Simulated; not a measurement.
# V_O (site 2) (+2) in a 80-atom cell of B2O3 (Cmc2_1), part 2 of 2

How does the lattice of B2O3 (Cmc2_1) respond to V_O (site 2) at charge +2, and which states lie at the filling edge? The model is a cell of 80 host atoms with 1 O taken out.

Plane-wave PAW DFT, PBEsol; relaxation and single points of a defect supercell at fixed charge in a uniform background.

So far: The structure; Geometry, PBEsol.

### 3. Single point

Level of this step: plane-wave PAW DFT, PBEsol; single point of a charged defect supercell on the structure relaxed with PBEsol.

This run also reports how far each state near the gap is spread.

qp2.point/input.yaml reads:

```yaml
crystal:
  checkpoint: "../qp2.relax.run"
  host: checkpoint
total_charge: 2
basis:
  ecutwfc: 420
  xc_grid: 2
hamiltonian:
  xc: pbesol
kpoints:
  mp_grid: { grid: [1, 1, 1], shift: [0.25, 0.25, 0.25] }
scf:
  occupations: { method: fixed }
  max_iter: 80
output:
  forces: true
  eigenvalues: true
  charged_corrections:
    epsilon: [3.12, 2.97, 3.02]
    static_epsilon: [6.32, 6.24, 6.26]
    defect_position: [0.539439, 0.669738, 0.459207]
  eigenstates: { localisation: true }
  populations: true
  band_densities: [{ bands: [v1, v1] }, { bands: [c1, c1] }]
  write_density: true
  write_potential: true
  volumetric_format: npy
  elf: true
checkpoint:
  read: "../qp2.relax.run"
  write: "../qp2.point.run"
  compress: false
  write_wavefunctions: false
  write_every: 100000
```

On the command line:

```bash
$ dft run input.yaml --threads 2 --pin off --max-ram 3768MiB --backend cpu --events-out ev --progress --plain --runs-dir out
```

Numbers of over 12 decimals in the logs are rounded to 6 here.

The program printed:

```text
[...]
crystal.checkpoint: the structure is that of <dir>, a `relax` run, at its step 8: its result, under pbesol at a charge of 2 e; 79 atoms read, 0 with a starting moment; crystal.structure_sha256 for this input is
[...]
Crystal: 79 atoms, lattice volume = 598.497 Å³
Basis set: ecut = 420 eV, 11727 PW (Γ), exchange–correlation on 128×128×120 points (8 copies of the dense FFT grid, shifted against one another)
Bands: 267, of which v1, the nominal top of the filled ones, is band 188 counted from 1 (187 counted from 0)
Symmetry: 1 space group operations
[...]
k-points: 1
[...]
SCF iter   1: F=—  HF=-31331.590017 eV  |F-HF|=—  |Δ(HF+E_count)|=         —  Δρ=1.54e-6  dr2=1.14e-8  ethr=9.60e-12  ⟨swp⟩=3.0  Hψ=629  notcnv=0
[...]
SCF iter   2: F=-31331.590017 eV  HF=-31331.590017 eV  |F-HF|=1.01e-9  |Δ(HF+E_count)|=  3.02e-10  Δρ=5.85e-7  dr2=2.42e-9  ethr=3.04e-12  ⟨swp⟩=8.0  Hψ=1250  notcnv=0
SCF 1 converged in 2 iterations: F = -31331.590017 eV  dr2 = 2.42e-9
[...]
SCF converged after 2 iterations
Free energy (F): -31331.590017 eV
[...]
Internal energy: -31331.590017 eV  (E = F + TS)
E sigma→0 (E₀):  -31331.590017 eV
Fermi energy:    5.618111 eV
[...]
--- Forces (eV/Å), atoms counted from 1 ---
  atom   1  B      0.00030215    -0.00119183    -0.00015113
  atom   2  B     -0.00012283     0.00075523     0.00073374
  [... 22 atoms left out ...]
  atom  25  O     -0.00171444     0.00023748     0.00145976
  [... 3 atoms left out ...]
  atom  29  O     -0.00121707     0.00110268    -0.00065374
  [... 2 atoms left out ...]
  atom  32  B     -0.00000868    -0.00205326    -0.00088951
  [... 16 atoms left out ...]
  atom  49  O      0.00048163     0.00047412     0.00130177
  [... 6 atoms left out ...]
  atom  56  O      0.00099601    -0.00003565     0.00081169
  [... 4 atoms left out ...]
  atom  61  B      0.00027632     0.00247145    -0.00030277
  [... 7 atoms left out ...]
  atom  69  O      0.00031004    -0.00011700    -0.00006638
  [... 2 atoms left out ...]
  atom  72  B      0.00057747    -0.00064461    -0.00027354
  [... 2 atoms left out ...]
  atom  75  O      0.00173296    -0.00119913    -0.00042620
  [... 3 atoms left out ...]
  atom  79  O     -0.00049671    -0.00110707    -0.00132610
  max |Σ_I F_I| component: 2.62e-5 eV/Å
[...]
F Makov-Payne    = n/a  (the rows are of the electrons' constant alone; dft place-levels tells what screens the charge)
[...]
--- Band table (eV) ---
[...]
--- Löwdin populations: 79 sites ---
  site symbol       q [e]
     0      B      2.3924
     1      B      2.3943
  [... 22 atoms left out ...]
    24      O      6.3036
  [... 3 atoms left out ...]
    28      O      6.2611
  [... 2 atoms left out ...]
    31      B      2.3280
  [... 16 atoms left out ...]
    48      O      6.2928
  [... 6 atoms left out ...]
    55      O      6.3162
  [... 4 atoms left out ...]
    60      B      2.3426
  [... 7 atoms left out ...]
    68      O      6.2966
  [... 2 atoms left out ...]
    71      B      2.3389
  [... 2 atoms left out ...]
    74      O      6.3534
  [... 3 atoms left out ...]
    78      O      6.2798
  spilling = 0.007325 (of n_electrons = 376.000000)
--- Band densities, each state counted as filled ---
  window                                       electrons  max residual (eV)  cut levels
  bands: [v1, v1]                               2.000000             1.8e-9           0
  bands: [c1, c1]                               2.000000             9.4e-5           0
```

Wall time 13 s (2 threads of Arm Neoverse V2, shared host); peak memory 1 GiB.

States next to the filling edge at the first k-point, on the run's own zero (eigenstates.tsv). The participation number counts the atoms that a state is spread over, of 79; bands count from 0.

```tsv
spin	band	energy (eV)	occupation	participation	largest share on	share
both	182	5.354	2.00	24.0	O45	0.12
both	183	5.426	2.00	23.6	O26	0.11
both	184	5.469	2.00	28.4	O26	0.08
both	185	5.489	2.00	16.9	O6	0.17
both	186	5.540	2.00	22.3	O26	0.10
both	187	5.618	2.00	26.3	O26	0.09
both	188	10.605	0.00	9.0	B61	0.25
both	189	11.966	0.00	8.5	B61	0.25
both	190	12.152	0.00	6.3	B72	0.31
both	191	13.442	0.00	24.1	B61	0.11
both	192	14.350	0.00	42.0	B24	0.05
```

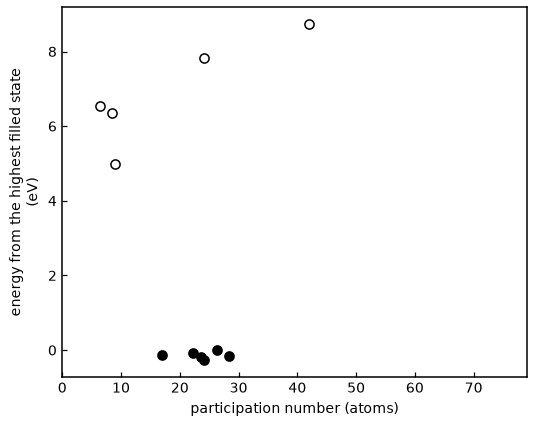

States next to the filling edge at the first k-point: energy against spread. Filled marks are occupied, open marks empty.

Under PBEsol at one point at (¼, ¼, ¼), the highest filled state is spread over 26 of 79 atoms, and the lowest empty one, 4.99 eV above it, is spread over 9 of 79 atoms.

Valence electrons by atom (Löwdin), nearest atoms first, with the excess over far atoms of the same element, which can also hold differences between inequivalent host sites (the log counts sites from 0):

```tsv
atom	distance from the centre (Å)	electrons	excess
B61	1.89	2.343	-0.049
B72	1.93	2.339	-0.053
B32	2.00	2.328	-0.063
O56	2.31	6.316	-0.003
O29	2.35	6.261	-0.058
O25	2.36	6.304	-0.015
O75	2.39	6.353	0.034
O79	2.40	6.280	-0.039
```

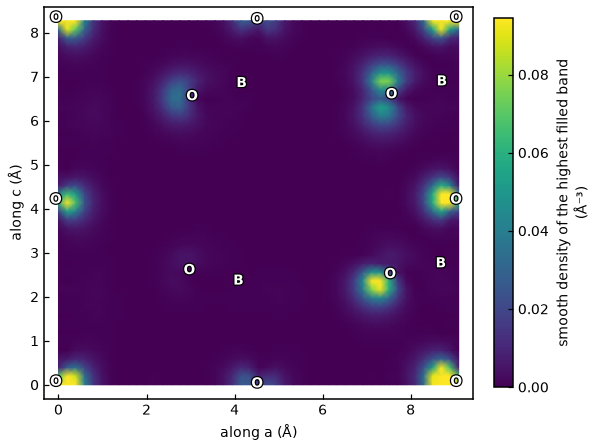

Smooth density of the highest filled band in the ac plane at fractional y = 0.670, through the centre, with atoms of B and O within 0.45 Å of it.

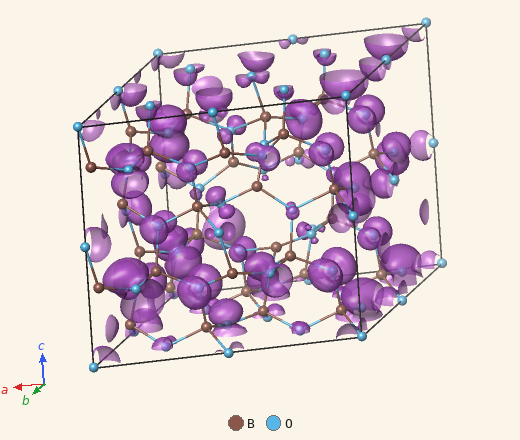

Surface of smooth density of the highest filled band = 0.01 Å⁻³, which holds about 70 % of the integral of its size. Bonds to atoms that aren't drawn are left out.

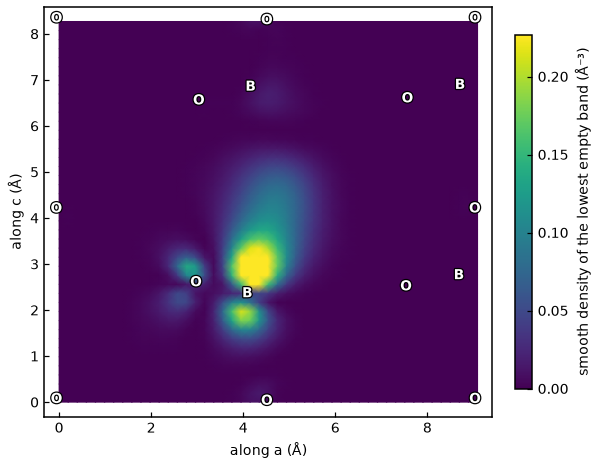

Smooth density of the lowest empty band in the ac plane at fractional y = 0.670, through the centre, with atoms of B and O within 0.45 Å of it.

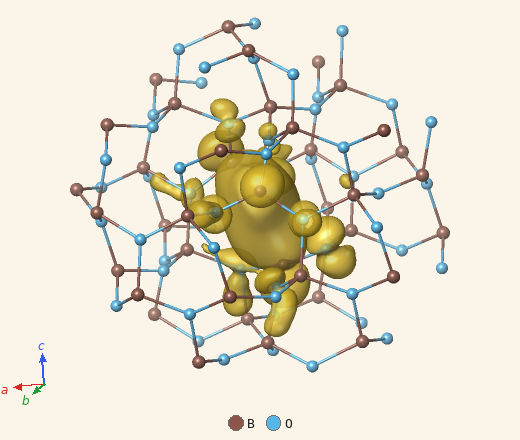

Surface of smooth density of the lowest empty band = 0.023 Å⁻³, which holds about 70 % of the integral of its size. Atoms within 5.5 Å of the centre are drawn.

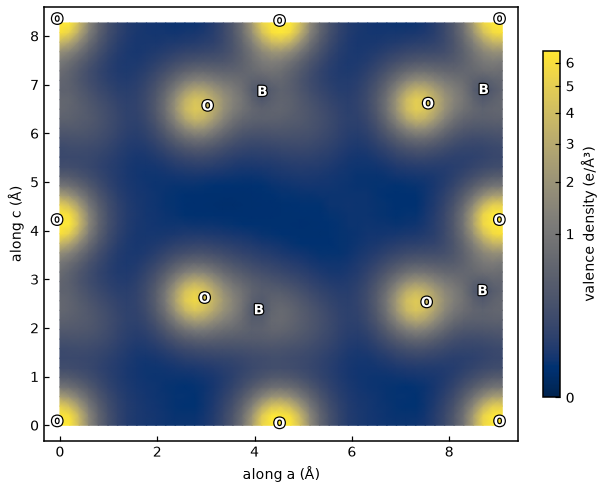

Valence density in the ac plane at fractional y = 0.670, through the centre, with atoms of B and O within 0.45 Å of it. It is the smooth field of the valence electrons, not physical close to the nuclei. The colour scale is stretched toward low values.

From the caveats of place-levels on the PBEsol run of this state at one point at (¼, ¼, ¼), each cut to its opening words:

- charge +2: how wide its charge is, is not read beside other atoms or cores, and a band state would take no correction
- charge +2: its displacements don't fall off away from the defect: farther atoms stand 0.025 Å off the host's places

### 4. Results

| Quantity | Value |
| --- | --- |
| charge | +2 |
| total moment | none, the run has no spin polarisation |
| energy gained in the first finished relaxation of this state as set up | 7.60 eV, from the randomly displaced start |
| largest displacement from the ideal sites | 0.48 Å |
| atoms nearest to the centre | B 1.89, B 1.93, B 2.00, O 2.31, O 2.35, O 2.36, O 2.39, O 2.40, O 2.40, O 2.40 Å |
| correction by place-levels, image charge and alignment (PBEsol) | 0.92 eV |
| highest filled state at the first k-point | spread over 26 of 79 atoms |
| lowest empty state at the first k-point | 4.99 eV above it, spread over 9 of 79 atoms |

In words: At charge +2 the cell relaxes by 7.60 eV from its start (a figure that depends in part on that start) in its first finished relaxation; after the last one (PBEsol) atoms stand up to 0.48 Å from the ideal sites; at the first k-point the highest filled state is spread over 26 of 79 atoms and the lowest empty one lies 4.99 eV above it. place-levels (PBEsol) holds charge +2 at 0 μB, and puts (+2/+1) at 2.67 eV (no change of the lowest state) above the valence top, with a gap of 8.41 eV. The energy fell by 7.601 eV from the randomly displaced start; against the sites as typed, B32 ends farthest off, by 0.48 Å, once the mean shift is taken out. What this leaves open: one k-point off the zone centre stands for the whole zone; the images are only 8.3 Å apart; PBEsol makes the gap too small and tends to spread out bound carriers.

[Logs are printed without paths, hosts, clocks, repeated set-up lines and the standing remarks that a program may print on its own settings, such as how far it seeks lower states.]

[Hosts, paths, dates, database ids (printed as entryN), source tags and the programs' standing remarks are cut or masked in the printed files.]

[A defect's name tells the site on which it was built; relaxed atoms can leave that site.]

[For some hosts the program warned that the k-mesh of the response run may be too coarse for force constants and the static dielectric constant; such warnings are not shown here.]
